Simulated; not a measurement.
# Single-point calculation of ScHg

The run: single-point calculation of ScHg (R3m, 2 atoms in the cell). Method and program: DFT, PBEsol, paw_fr, spin-orbit coupling.

The structure derives from an entry of the Crystallography Open Database. Figures and captions count atoms from 1; the log counts them from 0 in places.

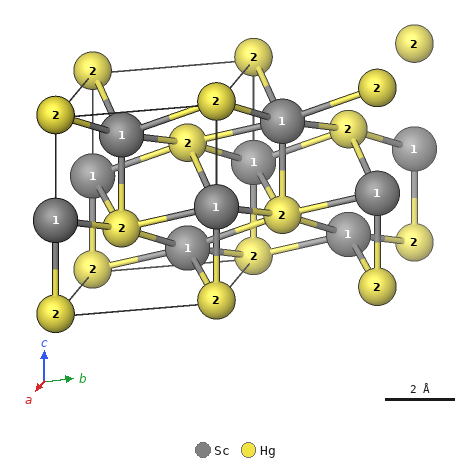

The structure (ball-and-stick view of the cell 3 times as large as that of the calculation, set on its symmetry axes, repeated 1 × 2 × 1, seen slightly off an axis; atoms are numbered from 1 in the order of the input). An atom can appear more than once, as a periodic image.

## Input
```yaml
crystal:
  lattice:
    - [3.48, 0.0, 0.0]
    - [0.0, 3.48, 0.0]
    - [0.0, 0.0, 3.48]
  atoms:
    - { symbol: Sc, position: [0.485, 0.485, 0.485] }
    - { symbol: Hg, position: [0.015, 0.015, 0.015] }
kpoints:
  mp_grid: { grid: [9, 9, 9] }
scf:
  occupations: { method: fermi_dirac, width: 0.05 }
hamiltonian:
  xc: pbesol
  pseudopotentials: { kind: paw_fr }
output:
  forces: true
  stress: true
  eigenvalues: true
  populations: true
  write_density: true
  write_potential: true
  elf: true
  volumetric_format: npy
magnetization:
  noncollinear: true
  spin_orbit: true
```

Machine: 1 thread of Arm Neoverse V1, 24 GiB of memory available, shared host.

Launched with:
```bash
dft run input.yaml --threads 1 --pin off --max-ram 2048MiB --backend cpu --events-out ev --progress --plain --runs-dir out
```

## The program's output
```
Engine: dft, aarch64-unknown-linux-gnu
Pseudopotentials: kind: paw_fr
Pseudopotential: Sc, paw_fr, valence charge 11, recommended cutoff 420 eV (normal), Sc.paw#standard-fr
Pseudopotential: Hg, paw_fr, valence charge 20, recommended cutoff 420 eV (normal), Hg.paw#standard-fr
Functional definition: PBEsol
  exchange = pbesol_x
  correlation = pbesol_c
non-collinear run that drives no moment, with spin-orbit: no starting moment large enough to seed its density (crystal.atoms[].spin), no starting occupations that ask for one, no magnetisation constraint and no magnetic field, so the semilocal B_xc is pinned to zero
Crystal: 2 atoms, lattice volume = 42.144 Å³
Basis set: ecut = 420 eV, 799 PW (Γ), exchange–correlation on 48×48×48 points (8 copies of the dense FFT grid, shifted against one another)
Bands: 40, of which v1, the nominal top of the filled ones, is band 31 counted from 1 (30 counted from 0)
Symmetry: 6 space group operations + 6 with time reversal
Magnetic group: BNS 160.66 (UNI 1296), of the structure as read, at distance tolerance 3.5e-5 Å
k-points: 85 of 729 (time reversal used)
Projection manifold: j_resolved (fully-relativistic pseudo-atomic orbitals)
Non-local potential: Sc, projectors of the file, l = 0: 3, l = 1: 4, l = 2: 6, l = 3: 2
Non-local potential: Hg, projectors of the file, l = 0: 3, l = 1: 4, l = 2: 4, l = 3: 2
PAW form: soft (Blöchl's): semilocal exchange-correlation on the pseudo side does not see the compensation charge
PAW frozen core: Sc, regenerated for the run's functional, and the local potential with it (the file was generated under x = pbe(κ = 0.804, μ = 0.2195149727645171), c = pbe(β = 0.06672455060314922))
PAW frozen core: Hg, regenerated for the run's functional, and the local potential with it (the file was generated under x = pbe(κ = 0.804, μ = 0.2195149727645171), c = pbe(β = 0.06672455060314922))
PAW one-centre angular grid: Sc, 590 points (default); XC on 96 Gauss nodes
PAW one-centre angular grid: Hg, 590 points (default); XC on 64 Gauss nodes
Initial density: superposition of atomic densities (chi_scale 0.1, normalization cell, long waves kept (reshape's long-wave potential 0.00 eV rms))
Initial wavefunctions: pseudopotential atomic-orbital guess
Functional: x = pbesol(κ = 0.804, μ = 0.12345679012345678), c = pbesol(β = 0.046)
SCF iter   1: F=—  HF=-15822.536606 eV  |F-HF|=—  |Δ(HF+E_count)|=         —  Δρ=1.15e-1  dr2=9.92e0  dr2_m=0.00e0 (ungated)  ethr=3.10e-3  |M|=0.00e0 ∫|m|=0.00e0 μB  |m|>n=0.0e0 m-floor=0.0e0 τ_xc=0.0e0  β_m=0.30  ⟨swp⟩=6.9  Hψ=15593  notcnv=0  defer=6
preconditioner: auto → Kerker (q_TF=auto, 2.592 Å⁻¹)  [metal: Δε(μ)=0.008 eV  Ē_g=5.510 eV  σ=0.050 eV  W_gap=0.04  n_scr=18 (ndim 8)  ℏωp=22.2 eV  f_vac=0.000  D(μ)=4.51/eV (n_scr^D=56)]
spin=Noncollinear: Kerker preconditioning applied to the charge; magnetization (m_x, m_y, m_z) channels mix plain (no charge-response kernel on spin).
SCF iter   2: F=—  HF=-15821.046329 eV  |F-HF|=—  |Δ(HF+E_count)|=    1.49e0  Δρ=5.51e-2  dr2=2.42e0  dr2_m=0.00e0 (ungated)  ethr=3.10e-3  |M|=0.00e0 ∫|m|=0.00e0 μB  |m|>n=0.0e0 m-floor=0.0e0 τ_xc=0.0e0  β_m=0.43  ⟨swp⟩=2.1  Hψ=6019  notcnv=0  defer=91
SCF iter   3: F=—  HF=-15820.480325 eV  |F-HF|=—  |Δ(HF+E_count)|=   5.66e-1  Δρ=1.69e-2  dr2=1.68e-1  dr2_m=0.00e0 (ungated)  ethr=3.10e-3  |M|=0.00e0 ∫|m|=0.00e0 μB  |m|>n=0.0e0 m-floor=0.0e0 τ_xc=0.0e0  β_m=0.63  ⟨swp⟩=2.1  Hψ=6011  notcnv=0  defer=105
SCF iter   4: F=—  HF=-15820.447166 eV  |F-HF|=—  |Δ(HF+E_count)|=   3.32e-2  Δρ=7.17e-3  dr2=1.89e-2  dr2_m=0.00e0 (ungated)  ethr=5.43e-4  |M|=0.00e0 ∫|m|=0.00e0 μB  |m|>n=0.0e0 m-floor=0.0e0 τ_xc=0.0e0  β_m=0.74  ⟨swp⟩=2.2  Hψ=6011  notcnv=0  defer=120
SCF iter   5: F=—  HF=-15820.444206 eV  |F-HF|=—  |Δ(HF+E_count)|=   2.96e-3  Δρ=1.93e-3  dr2=1.80e-3  dr2_m=0.00e0 (ungated)  ethr=6.10e-5  |M|=0.00e0 ∫|m|=0.00e0 μB  |m|>n=0.0e0 m-floor=0.0e0 τ_xc=0.0e0  β_m=0.87  ⟨swp⟩=3.0  Hψ=6254  notcnv=0  defer=120
SCF iter   6: F=—  HF=-15820.443847 eV  |F-HF|=—  |Δ(HF+E_count)|=   3.59e-4  Δρ=2.89e-4  dr2=3.67e-5  dr2_m=0.00e0 (ungated)  ethr=5.79e-6  |M|=0.00e0 ∫|m|=0.00e0 μB  |m|>n=0.0e0 m-floor=0.0e0 τ_xc=0.0e0  β_m=0.93  ⟨swp⟩=2.0  Hψ=4574  notcnv=0  defer=120
SCF iter   7: F=—  HF=-15820.443845 eV  |F-HF|=—  |Δ(HF+E_count)|=   1.84e-6  Δρ=6.92e-5  dr2=3.53e-6  dr2_m=0.00e0 (ungated)  ethr=1.18e-7  |M|=0.00e0 ∫|m|=0.00e0 μB  |m|>n=0.0e0 m-floor=0.0e0 τ_xc=0.0e0  β_m=0.97  ⟨swp⟩=2.0  Hψ=4215  notcnv=0  defer=120
SCF iter   8: F=—  HF=-15820.443844 eV  |F-HF|=—  |Δ(HF+E_count)|=   6.09e-7  Δρ=2.28e-5  dr2=4.00e-7  dr2_m=0.00e0 (ungated)  ethr=1.14e-8  |M|=0.00e0 ∫|m|=0.00e0 μB  |m|>n=0.0e0 m-floor=0.0e0 τ_xc=0.0e0  β_m=0.98  ⟨swp⟩=1.8  Hψ=3682  notcnv=0  defer=120
SCF iter   9: F=-15820.443844 eV  HF=-15820.443844 eV  |F-HF|=4.00e-9  |Δ(HF+E_count)|=   8.33e-8  Δρ=2.46e-6  dr2=5.50e-9  dr2_m=0.00e0 (ungated)  ethr=3.23e-10  |M|=0.00e0 ∫|m|=0.00e0 μB  |m|>n=0.0e0 m-floor=0.0e0 τ_xc=0.0e0  ⟨swp⟩=11.7  Hψ=20260  notcnv=0
SCF 1 converged in 9 iterations: F = -15820.443844 eV  dr2 = 5.50e-9
  greatest PAW one-centre occupation: 1.000 electrons in one spin orbital (limit 2), on the Hg atom at site 1 (counted from 0), in its partial waves of l = 0
```

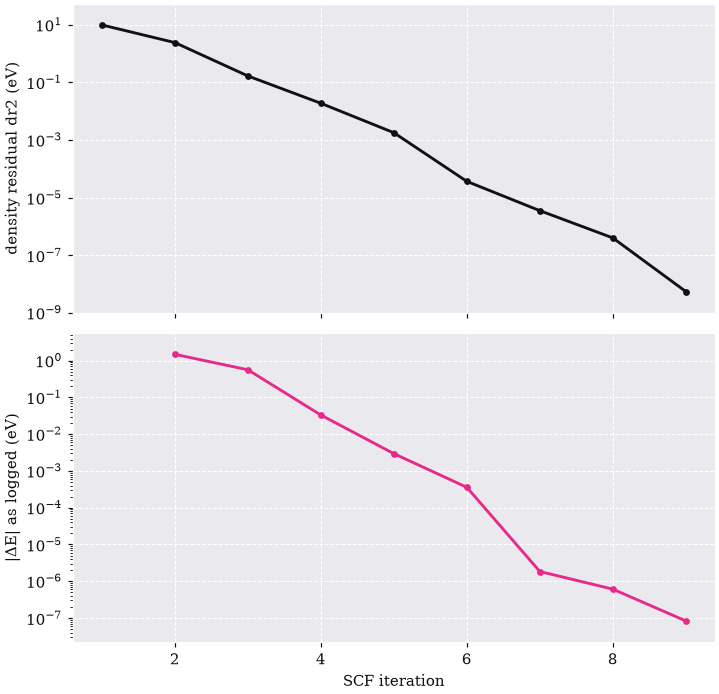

Convergence of the self-consistent field: density residual dr2 and size of the energy change against the SCF iteration. The residual falls at every step.

```
SCF converged after 9 iterations
Magnetization: |M| = 0.0000 μB,  M = (+0.0000, +0.0000, +0.0000) μB
Absolute magnetization: 0.0000 μB (∫|m|)
  site 0: m = (+0.0000, +0.0000, +0.0000) μB, |m| = 0.0000 μB  (R = 1.17 Å)
  site 1: m = (+0.0000, +0.0000, +0.0000) μB, |m| = 0.0000 μB  (R = 1.17 Å)
Free energy (F): -15820.443844 eV
Harris-Foulkes:  -15820.443844 eV  (|F-HF|=4.00e-9)
Internal energy: -15820.425409 eV  (E = F + TS)
E sigma→0 (E₀):  -15820.434626 eV
Entropy (-TS):   -0.018436 eV (-9.218 meV/atom)
Fermi energy:    14.451566 eV
--- Per-component energies (eV) ---
  E_band       = -534.132547
  E_kinetic    = 865.662296
  E_local      = -3321.960625  (includes V_loc(G=0)·N_el)
  E_nonlocal   = 140.851307
  E_hartree    = 1361.977808
  E_xc         = -324.833979
  E_vxc        = -393.669016  (∫ρ·V_xc dr)
  E_paw        = -10759.406379  (= ΣΔE_a)
  E_vpaw       = -548.974624  (= ΣTr[D̂ρ^β])
  E_aug_tail   = 0.000860  (compensation charges beyond the density's cutoff)
  E_ewald      = -3783.180598
  E_core_change = 0.463899  (= ΣΔE_core)
  E_smearing   = -0.018436  (= −TS)
  E_closure    = 0.000000  (closes the sum)
  Σ components = -15820.443844   (vs F -15820.443844, Δ=0.00e0)
--- Forces (eV/Å), atoms counted from 1 ---
  atom   1  Sc     0.28113390     0.28113390     0.28113390
  atom   2  Hg    -0.28112426    -0.28112426    -0.28112426
  max |Σ_I F_I| component: 9.64e-6 eV/Å
--- Stress (GPa, compression-positive) ---
       -1.022839       0.473979       0.473979
        0.473979      -1.022839       0.473979
        0.473979       0.473979      -1.022839
  P = ⅓ Tr σ = -1.0228 GPa (-10.228 kbar)
--- Band table (eV; the first three rows and the last of 85) ---
  k-point 0: bands = ["-100.8770", "-100.8770", "-62.9457", "-62.9457", "-44.5670", "-44.5670", "-44.5595", "-44.5595", "-35.4312", "-35.4312", "-14.4350", "-14.4350", "-13.9260", "-13.9260", "-13.9202", "-13.9202", "5.8003", "5.8003", "5.8161", "5.8161", "5.8627", "5.8627", "7.5595", "7.5595", "7.5659", "7.5659", "8.0540", "8.0540", "14.7296", "14.7296", "14.7552", "14.7552", "16.8839", "16.8839", "16.8856", "16.8856", "16.9565", "16.9565", "18.4233", "18.4233"]
  k-point 1: bands = ["-100.8770", "-100.8770", "-62.9458", "-62.9458", "-44.5674", "-44.5673", "-44.5598", "-44.5598", "-35.4301", "-35.4300", "-14.4394", "-14.4390", "-13.9340", "-13.9334", "-13.9215", "-13.9214", "5.8100", "5.8168", "5.8351", "5.8397", "6.0514", "6.0528", "7.5605", "7.5686", "7.5793", "7.5887", "8.0356", "8.0399", "14.6317", "14.6719", "14.7078", "14.7141", "16.4725", "16.5068", "16.6209", "16.6396", "16.8884", "16.8998", "18.1930", "18.3573"]
  k-point 2: bands = ["-100.8770", "-100.8770", "-62.9459", "-62.9459", "-44.5685", "-44.5684", "-44.5604", "-44.5603", "-35.4272", "-35.4270", "-14.4511", "-14.4503", "-13.9575", "-13.9567", "-13.9195", "-13.9195", "5.8307", "5.8468", "5.8835", "5.8853", "6.5857", "6.5909", "7.5737", "7.6004", "7.6583", "7.6663", "8.0007", "8.0037", "14.0116", "14.0710", "14.6091", "14.6234", "15.9006", "15.9071", "16.0836", "16.0990", "16.8326", "16.8411", "17.3790", "17.4767"]
  k-point 84: bands = ["-100.8768", "-100.8768", "-62.9474", "-62.9474", "-44.5748", "-44.5747", "-44.5673", "-44.5673", "-35.4045", "-35.4045", "-14.5236", "-14.5235", "-14.0224", "-14.0221", "-14.0161", "-14.0161", "5.9234", "5.9247", "5.9357", "5.9358", "7.3554", "7.3557", "8.1861", "8.1878", "8.1989", "8.2015", "11.6388", "11.7618", "12.4258", "12.6939", "12.9868", "12.9938", "14.5863", "14.7558", "17.2505", "17.2537", "17.2724", "17.2727", "18.7495", "18.8642"]
--- Löwdin populations: 2 sites ---
  site symbol       q [e]
     0     Sc     11.1139
     1     Hg     19.1696
  spilling = 0.023114 (of n_electrons = 31.000000)
```

## File populations.tsv
```
# site	symbol	l	j	q
# orbitals = lowdin
# n_electrons = 31.000000
# spilling = 0.023114
0	Sc	0_3S	0.5	1.985771
0	Sc	0_4S	0.5	1.010422
0	Sc	1_3P	0.5	1.999006
0	Sc	1_3P	1.5	3.997788
0	Sc	2_3D	1.5	0.807186
0	Sc	2_3D	2.5	1.313689
1	Hg	0_5S	0.5	1.978953
1	Hg	0_6S	0.5	1.361446
1	Hg	1_5P	0.5	1.998331
1	Hg	1_5P	1.5	3.994506
1	Hg	2_5D	1.5	3.953996
1	Hg	2_5D	2.5	5.882365
```

## File rho_z.tsv
```
# z_ang	rho[e/angstrom^3]	m_x[e/angstrom^3]	m_y[e/angstrom^3]	m_z[e/angstrom^3]	m_norm[e/angstrom^3]
# format = dft-planar-average/11
# lattice	3.480000000	0.000000000	0.000000000
# lattice	0.000000000	3.480000000	0.000000000
# lattice	0.000000000	0.000000000	3.480000000
# sites	2
# site	21	1.687800000	1.687800000	1.687800000
# site	80	0.052200000	0.052200000	0.052200000
0.000000	1.548399e0	0.000000e0	0.000000e0	0.000000e0	0.000000e0
0.145000	1.524059e0	0.000000e0	0.000000e0	0.000000e0	0.000000e0
0.290000	1.331229e0	0.000000e0	0.000000e0	0.000000e0	0.000000e0
0.435000	1.041886e0	0.000000e0	0.000000e0	0.000000e0	0.000000e0
0.580000	7.435664e-1	0.000000e0	0.000000e0	0.000000e0	0.000000e0
0.725000	5.057672e-1	0.000000e0	0.000000e0	0.000000e0	0.000000e0
0.870000	3.731743e-1	0.000000e0	0.000000e0	0.000000e0	0.000000e0
1.015000	3.623524e-1	0.000000e0	0.000000e0	0.000000e0	0.000000e0
1.160000	4.510006e-1	0.000000e0	0.000000e0	0.000000e0	0.000000e0
1.305000	5.920729e-1	0.000000e0	0.000000e0	0.000000e0	0.000000e0
1.450000	7.249860e-1	0.000000e0	0.000000e0	0.000000e0	0.000000e0
1.595000	8.018335e-1	0.000000e0	0.000000e0	0.000000e0	0.000000e0
1.740000	8.079504e-1	0.000000e0	0.000000e0	0.000000e0	0.000000e0
1.885000	7.416430e-1	0.000000e0	0.000000e0	0.000000e0	0.000000e0
2.030000	6.101042e-1	0.000000e0	0.000000e0	0.000000e0	0.000000e0
2.175000	4.493527e-1	0.000000e0	0.000000e0	0.000000e0	0.000000e0
2.320000	3.169525e-1	0.000000e0	0.000000e0	0.000000e0	0.000000e0
2.465000	2.525316e-1	0.000000e0	0.000000e0	0.000000e0	0.000000e0
2.610000	2.618829e-1	0.000000e0	0.000000e0	0.000000e0	0.000000e0
2.755000	3.529266e-1	0.000000e0	0.000000e0	0.000000e0	0.000000e0
2.900000	5.394470e-1	0.000000e0	0.000000e0	0.000000e0	0.000000e0
3.045000	8.089741e-1	0.000000e0	0.000000e0	0.000000e0	0.000000e0
3.190000	1.118147e0	0.000000e0	0.000000e0	0.000000e0	0.000000e0
3.335000	1.393441e0	0.000000e0	0.000000e0	0.000000e0	0.000000e0
```

## File v_z.tsv
```
# z_ang	v_es[eV]	v_tot[eV]	b_x[eV]	b_y[eV]	b_z[eV]
# format = dft-planar-average/11
# xc	pbesol
# density_cutoff_ev	1680
# datasets	Sc=:simpson_from_first_knot:soft:shift=-673108	Hg=:simpson_from_first_knot:soft:shift=-1125153
# lattice	3.480000000	0.000000000	0.000000000
# lattice	0.000000000	3.480000000	0.000000000
# lattice	0.000000000	0.000000000	3.480000000
# sites	2
# site	21	1.687800000	1.687800000	1.687800000
# site	80	0.052200000	0.052200000	0.052200000
0.000000	5.022737e0	-7.818794e0	0.000000e0	0.000000e0	0.000000e0
0.145000	4.970286e0	-7.863833e0	0.000000e0	0.000000e0	0.000000e0
0.290000	5.271639e0	-7.328929e0	0.000000e0	0.000000e0	0.000000e0
0.435000	5.963851e0	-6.196631e0	0.000000e0	0.000000e0	0.000000e0
0.580000	7.031895e0	-4.555788e0	0.000000e0	0.000000e0	0.000000e0
0.725000	8.231909e0	-2.846940e0	0.000000e0	0.000000e0	0.000000e0
0.870000	9.161866e0	-1.595832e0	0.000000e0	0.000000e0	0.000000e0
1.015000	9.279525e0	-1.367302e0	0.000000e0	0.000000e0	0.000000e0
1.160000	8.351181e0	-2.339710e0	0.000000e0	0.000000e0	0.000000e0
1.305000	6.853891e0	-3.947086e0	0.000000e0	0.000000e0	0.000000e0
1.450000	5.403110e0	-5.492121e0	0.000000e0	0.000000e0	0.000000e0
1.595000	4.484238e0	-6.440707e0	0.000000e0	0.000000e0	0.000000e0
1.740000	4.412116e0	-6.462355e0	0.000000e0	0.000000e0	0.000000e0
1.885000	5.242130e0	-5.478004e0	0.000000e0	0.000000e0	0.000000e0
2.030000	6.758369e0	-3.711579e0	0.000000e0	0.000000e0	0.000000e0
2.175000	8.556398e0	-1.612645e0	0.000000e0	0.000000e0	0.000000e0
2.320000	1.016946e1	2.808668e-1	0.000000e0	0.000000e0	0.000000e0
2.465000	1.122580e1	1.483879e0	0.000000e0	0.000000e0	0.000000e0
2.610000	1.140823e1	1.544991e0	0.000000e0	0.000000e0	0.000000e0
2.755000	1.056729e1	2.831594e-1	0.000000e0	0.000000e0	0.000000e0
2.900000	9.045407e0	-1.879913e0	0.000000e0	0.000000e0	0.000000e0
3.045000	7.469351e0	-4.129306e0	0.000000e0	0.000000e0	0.000000e0
3.190000	6.231341e0	-5.947881e0	0.000000e0	0.000000e0	0.000000e0
3.335000	5.426031e0	-7.188287e0	0.000000e0	0.000000e0	0.000000e0
```

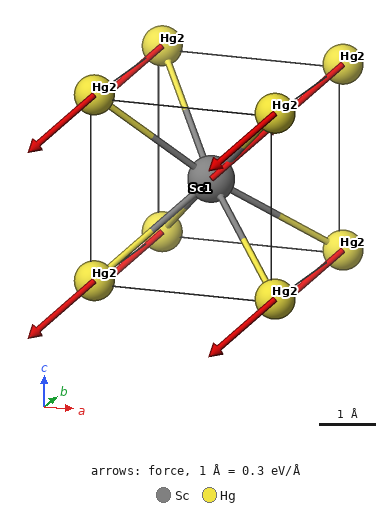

Forces on the atoms as red arrows (ball-and-stick view of the cell of the calculation, seen slightly off an axis; atoms are numbered from 1 in the order of the input). The largest act on Sc1 (0.49 eV/Å); Hg2 (0.49 eV/Å). The geometry is not a stationary point of this energy.

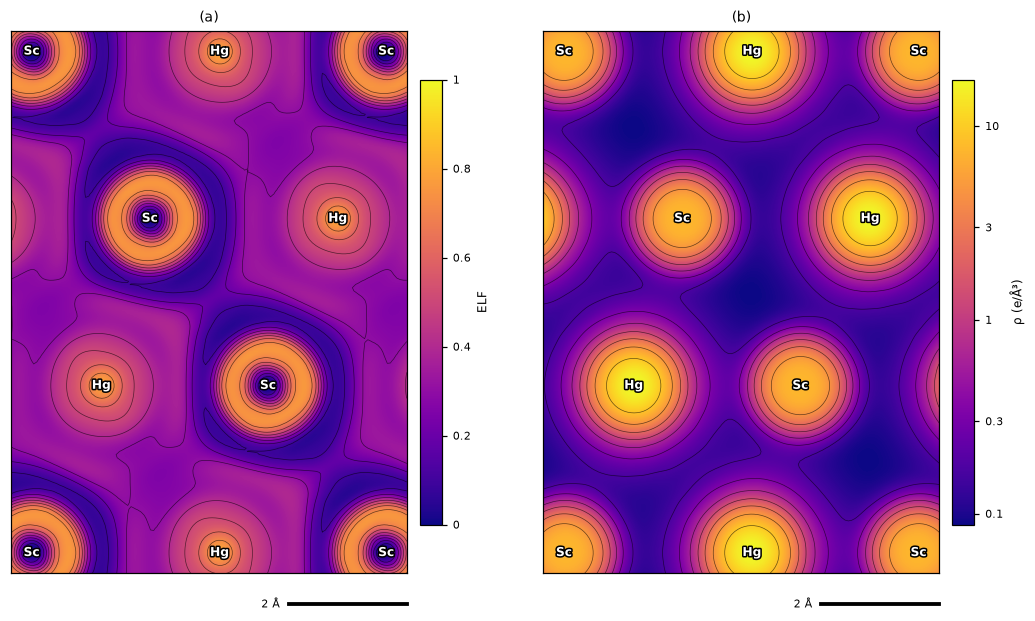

(a) ELF; (b) valence pseudo-density on the (110) plane of the conventional cell. The section cuts through Sc and Hg sites. Sc–Hg (2.83 Å): ρ is about 0.26 e/Å³ halfway, with its minimum of 0.23 e/Å³ about 1.2 Å from Sc; the ELF is about 0.30 at the midpoint (no localised pair between them). Sc–Hg (2.96 Å): the density is about 0.22 e/Å³ at the midpoint, with its minimum of 0.19 e/Å³ about 1.3 Å from Sc; the ELF is about 0.30 at the midpoint (no shared electron pair). Sc–Hg (3.08 Å): ρ at the midpoint is about 0.18 e/Å³, with its minimum of 0.16 e/Å³ about 1.3 Å from Sc; the ELF is about 0.30 at the midpoint (no shared electron pair). Away from the nuclei the density in this plane falls to 0.09 e/Å³ at its lowest. The strong features right at Sc and Hg lie inside the PAW spheres (semicore, d or f shells) and say nothing about bonding. The fields are those of the smooth PAW valence density.

## Key numbers

- outcome: converged
- space group (tolerance 0.01 Å): R3m (160)
- electrons treated: 31
- free energy: −15820.4438 eV
- Fermi energy: 14.452 eV
- net moment of the cell: 0.00 μB
- integrated absolute moment: 0.00 μB
- pressure: −1.02 GPa
- largest force (length of the vector): 0.487 eV/Å
- wall time: 46 s
- peak memory: 0.58 GiB

Settings chosen away from the usual ones: hamiltonian.pseudopotentials = {"kind": "paw_fr"}, magnetization = {"noncollinear": true, "spin_orbit": true}.
